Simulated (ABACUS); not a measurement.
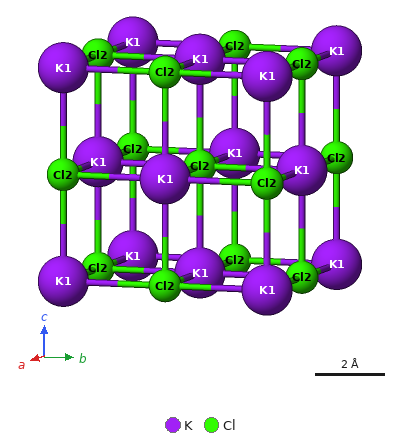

**Figure 1.** The structure (ball-and-stick view of the cell 4 times as large as that of the calculation, set on its symmetry axes, seen slightly off an axis; atoms are numbered from 1 in the order of the input).

**Run report: KCl, band-structure run**

- system: KCl (Fm-3m, 2 atoms in the cell)
- method: Kohn-Sham DFT of a periodic cell, WC, SG15 ONCV 1.2 PBE, no spin polarisation (ABACUS 3.10.1)

The structure derives from an entry of the Crystallography Open Database. It belongs to a series of runs on one base structure; here: bands on the converged density.

## Input
```
INPUT_PARAMETERS
suffix              KCl
calculation         nscf
basis_type          pw
pseudo_dir          ./
symmetry            -1
dft_functional      wc
ecutwfc             74.0
pseudo_rcut         10
nspin               1
nbands              18
ks_solver           dav
smearing_method     fd
smearing_sigma      0.00367493
scf_thr             1e-08
scf_nmax            100
mixing_type         broyden
mixing_beta         0.7
init_chg            file
pw_diag_thr         1e-07
out_band            1
kpar                4
```

## File STRU
```
ATOMIC_SPECIES
K 39.0983 K_ONCV_PBE-1.2.upf
Cl 35.4500 Cl_ONCV_PBE-1.2.upf

LATTICE_CONSTANT
1.8897261246

LATTICE_VECTORS
0.0000000000 3.1464700000 3.1464700000
3.1464700000 0.0000000000 3.1464700000
3.1464700000 3.1464700000 0.0000000000

ATOMIC_POSITIONS
Direct

K
0.0
1
0.0000000000 0.0000000000 0.0000000000 1 1 1

Cl
0.0
1
0.5000000000 0.5000000000 0.5000000000 1 1 1
```

## File KPT
```
K_POINTS
12
Line
0.00000000 0.00000000 0.00000000 10 // G
0.50000000 0.00000000 0.50000000 10 // X
0.50000000 0.25000000 0.75000000 10 // W
0.37500000 0.37500000 0.75000000 10 // K
0.00000000 0.00000000 0.00000000 10 // G
0.50000000 0.50000000 0.50000000 10 // L
0.62500000 0.25000000 0.62500000 10 // U
0.50000000 0.25000000 0.75000000 10 // W
0.50000000 0.50000000 0.50000000 10 // L
0.37500000 0.37500000 0.75000000 1 // K
0.62500000 0.25000000 0.62500000 10 // U
0.50000000 0.00000000 0.50000000 1 // X
```

Machine: 4 threads of AMD EPYC (Zen 5), 16 GiB of memory available, shared host.

Command:
```bash
OMP_NUM_THREADS=1 mpirun -np 4 abacus > log
```

## What the program printed
```
ABACUS v3.10.1

               Atomic-orbital Based Ab-initio Computation at UStc

 ------------------------------------------------------------------------------------

 READING GENERAL INFORMATION
                           global_out_dir = OUT.KCl/
                           global_in_card = INPUT
                               pseudo_dir = ./
                              orbital_dir =
                                    DSIZE = 4
                                    GSIZE = 1

 READING UNITCELL INFORMATION
                                    ntype = 2
                  lattice constant (Bohr) = 1.88973
              lattice constant (Angstrom) = 1

 READING ATOM TYPE 1
                               atom label = K
                      L=0, number of zeta = 1
                      L=1, number of zeta = 1
                      L=2, number of zeta = 1
             number of atom for this type = 1

 READING ATOM TYPE 2
                               atom label = Cl
                      L=0, number of zeta = 1
                      L=1, number of zeta = 1
                      L=2, number of zeta = 1
             number of atom for this type = 1

                        TOTAL ATOM NUMBER = 2
DIRECT COORDINATES
    atom                   x                   y                   z     mag                  vx                  vy                  vz
taud_K1            0.0000000000        0.0000000000        0.0000000000  0.0000        0.0000000000        0.0000000000        0.0000000000
taud_Cl1            0.5000000000        0.5000000000        0.5000000000  0.0000        0.0000000000        0.0000000000        0.0000000000

                          Volume (Bohr^3) = 420.434
                             Volume (A^3) = 62.3018

 Lattice vectors: (Cartesian coordinate: in unit of a_0)
                   +0            +3.14647            +3.14647
             +3.14647                  +0            +3.14647
             +3.14647            +3.14647                  +0
 Reciprocal vectors: (Cartesian coordinate: in unit of 2 pi/a_0)
            -0.158908           +0.158908           +0.158908
            +0.158908           -0.158908           +0.158908
            +0.158908           +0.158908           -0.158908
 The esolver type has been set to : ksdft_pw

                PAO radial cut off (Bohr) = 10

 Read in pseudopotential file is K_ONCV_PBE-1.2.upf
                     pseudopotential type = NC
          exchange-correlation functional = PBE
                 nonlocal core correction = 0
                        valence electrons = 9
                                     lmax = 2
                           number of zeta = 0
                     number of projectors = 6
                           L of projector = 0
                           L of projector = 0
                           L of projector = 1
                           L of projector = 1
                           L of projector = 2
                           L of projector = 2
 XC functional updated to : wc
          exchange-correlation functional = WC
                PAO radial cut off (Bohr) = 10

 Read in pseudopotential file is Cl_ONCV_PBE-1.2.upf
                     pseudopotential type = NC
          exchange-correlation functional = PBE
                 nonlocal core correction = 0
                        valence electrons = 7
                                     lmax = 1
                           number of zeta = 0
                     number of projectors = 4
                           L of projector = 0
                           L of projector = 0
                           L of projector = 1
                           L of projector = 1
 XC functional updated to : wc
          exchange-correlation functional = WC
     initial pseudo atomic orbital number = 0

 SETUP THE ELECTRONS NUMBER
             electron number of element K = 9
       total electron number of element K = 9
            electron number of element Cl = 7
      total electron number of element Cl = 7
            AUTOSET number of electrons:  = 16
                           occupied bands = 8
                                   NBANDS = 18
                                   NLOCAL = 18

%%%%%%%%%%%%%%%%%%%%%%%%%%%%%%%%%%%%%%%%%%%%%%%%%%%%%%%%%%%%%%%%%%%%%%%%%%%%%%%%%%%%%%%%%%%%%%%%%%%%%%%%%%
 Warning: the number of valence electrons in pseudopotential > 1 for K: [Ar] 4s1
 Pseudopotentials with additional electrons can yield (more) accurate outcomes, but may be less efficient.
 If you're confident that your chosen pseudopotential is appropriate, you can safely ignore this warning.
%%%%%%%%%%%%%%%%%%%%%%%%%%%%%%%%%%%%%%%%%%%%%%%%%%%%%%%%%%%%%%%%%%%%%%%%%%%%%%%%%%%%%%%%%%%%%%%%%%%%%%%%%%

 SETUP THE PLANE WAVE BASIS
 energy cutoff for charge/potential (unit:Ry) = 296
            fft grid for charge/potential = [ 48, 48, 48 ]
                        fft grid division = [ 1, 1, 1 ]
        big fft grid for charge/potential = [ 48, 48, 48 ]
                                     nbxx = 110592
                                     nrxx = 110592

 SETUP PLANE WAVES FOR CHARGE/POTENTIAL
                    number of plane waves = 36085
                         number of sticks = 1429

 PARALLEL PW FOR CHARGE/POTENTIAL
     PROC   COLUMNS(POT)             PW
        1           1429          36085
 --------------- sum -------------------
        1           1429          36085
                            number of |g| = 356
                                  max |g| = 26.7669
                                  min |g| = 0

----------- Double Check Mixing Parameters Begin ------------
mixing_type: broyden
mixing_beta: 0.7
mixing_gg0: 1
mixing_gg0_min: 0.1
mixing_ndim: 8
----------- Double Check Mixing Parameters End ------------

 SETUP K-POINTS
                                    nspin = 1
                                   nkstot = 102
K-POINTS DIRECT COORDINATES
 KPOINTS    DIRECT_X    DIRECT_Y    DIRECT_Z  WEIGHT
       1  0.00000000  0.00000000  0.00000000  1.0000
       2  0.05000000  0.00000000  0.05000000  1.0000
       3  0.10000000  0.00000000  0.10000000  1.0000
       4  0.15000000  0.00000000  0.15000000  1.0000
       5  0.20000000  0.00000000  0.20000000  1.0000
       6  0.25000000  0.00000000  0.25000000  1.0000
       7  0.30000000  0.00000000  0.30000000  1.0000
       8  0.35000000  0.00000000  0.35000000  1.0000
       9  0.40000000  0.00000000  0.40000000  1.0000
      10  0.45000000  0.00000000  0.45000000  1.0000
      11  0.50000000  0.00000000  0.50000000  1.0000
      12  0.50000000  0.02500000  0.52500000  1.0000
      13  0.50000000  0.05000000  0.55000000  1.0000
      14  0.50000000  0.07500000  0.57500000  1.0000
      15  0.50000000  0.10000000  0.60000000  1.0000
      16  0.50000000  0.12500000  0.62500000  1.0000
      17  0.50000000  0.15000000  0.65000000  1.0000
      18  0.50000000  0.17500000  0.67500000  1.0000
      19  0.50000000  0.20000000  0.70000000  1.0000
      20  0.50000000  0.22500000  0.72500000  1.0000
      21  0.50000000  0.25000000  0.75000000  1.0000
      22  0.48750000  0.26250000  0.75000000  1.0000
      23  0.47500000  0.27500000  0.75000000  1.0000
      24  0.46250000  0.28750000  0.75000000  1.0000
      25  0.45000000  0.30000000  0.75000000  1.0000
      26  0.43750000  0.31250000  0.75000000  1.0000
      27  0.42500000  0.32500000  0.75000000  1.0000
      28  0.41250000  0.33750000  0.75000000  1.0000
      29  0.40000000  0.35000000  0.75000000  1.0000
      30  0.38750000  0.36250000  0.75000000  1.0000
[... 72 further k points ...]

           k-point number in this process = 26
       minimum distributed K point number = 25

[... K-POINTS CARTESIAN COORDINATES: 26 rows ...]

[... K-POINTS DIRECT COORDINATES: 26 rows ...]

 SETUP PLANE WAVES FOR WAVE FUNCTIONS
     energy cutoff for wavefunc (unit:Ry) = 74
              fft grid for wave functions = [ 48, 48, 48 ]
                    number of plane waves = 5577
                         number of sticks = 421

 PARALLEL PW FOR WAVE FUNCTIONS
     PROC   COLUMNS(POT)             PW
        1            421           5577
 --------------- sum -------------------
        1            421           5577

 SETUP NONLOCAL PSEUDOPOTENTIALS IN PLANE WAVE BASIS
 K non-local projectors:
 projector 1 L=0
 projector 2 L=0
 projector 3 L=1
 projector 4 L=1
 projector 5 L=2
 projector 6 L=2
 Cl non-local projectors:
 projector 1 L=0
 projector 2 L=0
 projector 3 L=1
 projector 4 L=1
      TOTAL NUMBER OF NONLOCAL PROJECTORS = 26

 Init Non-Local PseudoPotential table :
 Init Non-Local-Pseudopotential done.

                                     npwx = 4573

 -------------------------------------------
 NONSELF-CONSISTENT
 -------------------------------------------
                                 init_chg = file
 try to read charge from file
 Read in the charge density: OUT.KCl//KCl-CHARGE-DENSITY.restart

 PW ALGORITHM --------------- ION=   1  ELEC=   1--------------------------------

 k(1/102) Iter steps (avg)=23 threshold=1e-07
 k(2/102) Iter steps (avg)=26 threshold=1e-07
 k(3/102) Iter steps (avg)=21 threshold=1e-07
 k(4/102) Iter steps (avg)=18 threshold=1e-07
 k(5/102) Iter steps (avg)=16 threshold=1e-07
 k(6/102) Iter steps (avg)=16 threshold=1e-07
 k(7/102) Iter steps (avg)=17 threshold=1e-07
 k(8/102) Iter steps (avg)=18 threshold=1e-07
 k(9/102) Iter steps (avg)=20 threshold=1e-07
 k(10/102) Iter steps (avg)=22 threshold=1e-07
 k(11/102) Iter steps (avg)=27 threshold=1e-07
 k(12/102) Iter steps (avg)=43 threshold=1e-07
 k(13/102) Iter steps (avg)=53 threshold=1e-07
 k(14/102) Iter steps (avg)=41 threshold=1e-07
 k(15/102) Iter steps (avg)=22 threshold=1e-07
 k(16/102) Iter steps (avg)=29 threshold=1e-07
 k(17/102) Iter steps (avg)=51 threshold=1e-07
 k(18/102) Iter steps (avg)=50 threshold=1e-07
 k(19/102) Iter steps (avg)=55 threshold=1e-07
 k(20/102) Iter steps (avg)=29 threshold=1e-07
 k(21/102) Iter steps (avg)=20 threshold=1e-07
 k(22/102) Iter steps (avg)=28 threshold=1e-07
 k(23/102) Iter steps (avg)=29 threshold=1e-07
 k(24/102) Iter steps (avg)=25 threshold=1e-07
 k(25/102) Iter steps (avg)=19 threshold=1e-07
 k(26/102) Iter steps (avg)=21 threshold=1e-07
[... levels at 26 k points of this process ...]

 Density error is 0.00000000000
                          Error Threshold = 1.00000000000e-07
----------------------------------------------------------
     Energy           Rydberg                 eV
----------------------------------------------------------
 E_KohnSham     -87.1730514187       -1186.0502113411
 E_KS(sigma->0) -87.1730514187       -1186.0502113411
 E_Harris       -87.1730514187       -1186.0502113411
 E_band         -9.6819422711        -131.7295825934
 E_one_elec     -31.2906228970       -425.7307653679
 E_Hartree      20.2076590413        274.9393062033
 E_xc           -14.4232075178       -196.2378056789
 E_Ewald        -61.6668800452       -839.0209464975
 E_entropy(-TS) 0.0000000000         0.0000000000
 E_descf        0.0000000000         0.0000000000
 E_exx          0.0000000000         0.0000000000
 E_Fermi        0.2604313490         3.5433502840
----------------------------------------------------------

 charge density convergence is achieved
 final etot is -1186.0502113 eV
 EFERMI = 3.5433502840 eV

 STATE ENERGY(eV) AND OCCUPATIONS    NSPIN == 1
 1/26 kpoint (Cartesian) = 0.0000 0.0000 0.0000 (4573 pws)
       1       -26.3158      0.0196078
       2       -11.2994      0.0196078
       3       -9.77502      0.0196078
       4       -9.77502      0.0196078
       5       -9.77502      0.0196078
       6       0.802504      0.0196078
       7       0.802504      0.0196078
       8       0.802504      0.0196078
       9        5.90305    6.25700e-23
      10        9.17969    2.16649e-51
      11        9.17969    2.16649e-51
      12        9.17969    2.16649e-51
      13        10.0352    8.02733e-59
      14        10.0352    8.02733e-59
      15        13.6659        0.00000
      16        17.0388        0.00000
      17        17.0388        0.00000
      18        17.0388        0.00000

 2/26 kpoint (Cartesian) = 0.0000 0.015891 0.0000 (4553 pws)
       1       -26.3154      0.0196078
       2       -11.3059      0.0196078
       3       -9.77640      0.0196078
       4       -9.77640      0.0196078
       5       -9.76471      0.0196078
       6       0.749914      0.0196078
       7       0.795068      0.0196078
       8       0.795068      0.0196078
       9        5.98727    1.16085e-23
      10        9.10065    1.05285e-50
      11        9.24527    5.83726e-52
      12        9.24527    5.83726e-52
      13        10.0552    5.38803e-59
      14        10.1069    1.91668e-59
      15        13.8001        0.00000
      16        16.8157        0.00000
      17        16.8157        0.00000
      18        17.0611        0.00000

 3/26 kpoint (Cartesian) = 0.0000 0.031782 0.0000 (4561 pws)
       1       -26.3144      0.0196078
       2       -11.3220      0.0196078
       3       -9.78042      0.0196078
       4       -9.78042      0.0196078
       5       -9.73892      0.0196078
       6       0.613076      0.0196078
       7       0.774114      0.0196078
       8       0.774114      0.0196078
       9        6.21936    1.11907e-25
      10        8.89190    6.84643e-49
      11        9.43880    1.21664e-53
      12        9.43880    1.21664e-53
      13        10.1139    1.66640e-59
      14        10.3129    3.10890e-61
      15        14.1681        0.00000
      16        16.3389        0.00000
      17        16.3389        0.00000
      18        16.8786        0.00000

 4/26 kpoint (Cartesian) = 0.0000 0.047672 0.0000 (4528 pws)
       1       -26.3128      0.0196078
       2       -11.3394      0.0196078
       3       -9.78670      0.0196078
       4       -9.78670      0.0196078
       5       -9.71045      0.0196078
       6       0.439657      0.0196078
       7       0.743279      0.0196078
       8       0.743279      0.0196078
       9        6.55369    1.39612e-28
      10        8.61205    1.84625e-46
      11        9.75097    2.36452e-56
      12        9.75097    2.36452e-56
      13        10.2080    2.53295e-60
      14        10.6236    6.22033e-64
      15        14.6896        0.00000
      16        15.7767        0.00000
      17        15.8057        0.00000
      18        15.8057        0.00000

 5/26 kpoint (Cartesian) = 0.0000 0.063563 0.0000 (4552 pws)
       1       -26.3108      0.0196078
       2       -11.3490      0.0196078
       3       -9.79463      0.0196078
       4       -9.79463      0.0196078
       5       -9.69401      0.0196078
       6       0.277346      0.0196078
       7       0.707345      0.0196078
       8       0.707345      0.0196078
       9        6.94703    5.35107e-32
      10        8.31258    7.36979e-44
      11        10.1663    5.83704e-60
      12        10.1663    5.83704e-60
      13        10.3319    2.12569e-61
      14        10.9793    5.06394e-67
      15        14.7255        0.00000
      16        15.2637        0.00000
      17        15.2945        0.00000
      18        15.2945        0.00000

 6/26 kpoint (Cartesian) = 0.0000 0.079454 0.0000 (4552 pws)
       1       -26.3087      0.0196078
       2       -11.3443      0.0196078
       3       -9.80347      0.0196078
       4       -9.80347      0.0196078
       5       -9.70068      0.0196078
       6       0.158290      0.0196078
       7       0.671051      0.0196078
       8       0.671051      0.0196078
       9        7.37114    1.10840e-35
      10        8.02754    2.20429e-41
      11        10.4769    1.16994e-62
      12        10.6623    2.87282e-64
      13        10.6623    2.87281e-64
      14        11.2858    1.10223e-69
      15        13.7684        0.00000
      16        14.8465        0.00000
      17        14.8465        0.00000
      18        15.7735        0.00000

[... levels at 20 further k points ...]

 --------------------------------------------
 !FINAL_ETOT_IS -1186.050211341056 eV
 --------------------------------------------

 Output bands in file: OUT.KCl/BANDS_1.dat
```

## Standard output
```
ABACUS v3.10.1

               Atomic-orbital Based Ab-initio Computation at UStc

 dft_functional readin is: wc
 dft_functional in pseudopot file is: PBE
 Please make sure this is what you need
 dft_functional readin is: wc
 dft_functional in pseudopot file is: PBE
 Please make sure this is what you need

%%%%%%%%%%%%%%%%%%%%%%%%%%%%%%%%%%%%%%%%%%%%%%%%%%%%%%%%%%%%%%%%%%%%%%%%%%%%%%%%%%%%%%%%%%%%%%%%%%%%%%%%%
 Warning: the number of valence electrons in pseudopotential > 1 for K: [Ar] 4s1
 Pseudopotentials with additional electrons can yield (more) accurate outcomes, but may be less efficient.
 If you're confident that your chosen pseudopotential is appropriate, you can safely ignore this warning.
%%%%%%%%%%%%%%%%%%%%%%%%%%%%%%%%%%%%%%%%%%%%%%%%%%%%%%%%%%%%%%%%%%%%%%%%%%%%%%%%%%%%%%%%%%%%%%%%%%%%%%%%%

 UNIFORM GRID DIM        : 48 * 48 * 48
 UNIFORM GRID DIM(BIG)   : 48 * 48 * 48
 ---------------------------------------------------------
 ---------------------------------------------------------
 SPIN    KPOINTS         PROCESSORS  THREADS
 1       102             4           4
 ---------------------------------------------------------
 Use plane wave basis
 ---------------------------------------------------------
 ELEMENT NATOM       XC
 K       1
 Cl      1
 ---------------------------------------------------------
 Initial plane wave basis and FFT box
 ---------------------------------------------------------
 -------------------------------------------
 NONSELF-CONSISTENT :
 -------------------------------------------
 START CHARGE      : file
 ITER       ETOT/eV          EDIFF/eV         DRHO     TIME/s
 DA1     -1.18605021e+03   0.00000000e+00   0.0000e+00  10.07
```

## Key numbers

```csv
quantity,value
outcome,converged
space group (tolerance 0.01 Å),Fm-3m (225)
electrons treated,16
Fermi energy of the self-consistent step,3.528 eV
gap on the band path,5.10 eV
wall time,10 s (CPU time 42 s)
peak memory,0.48 GiB
```
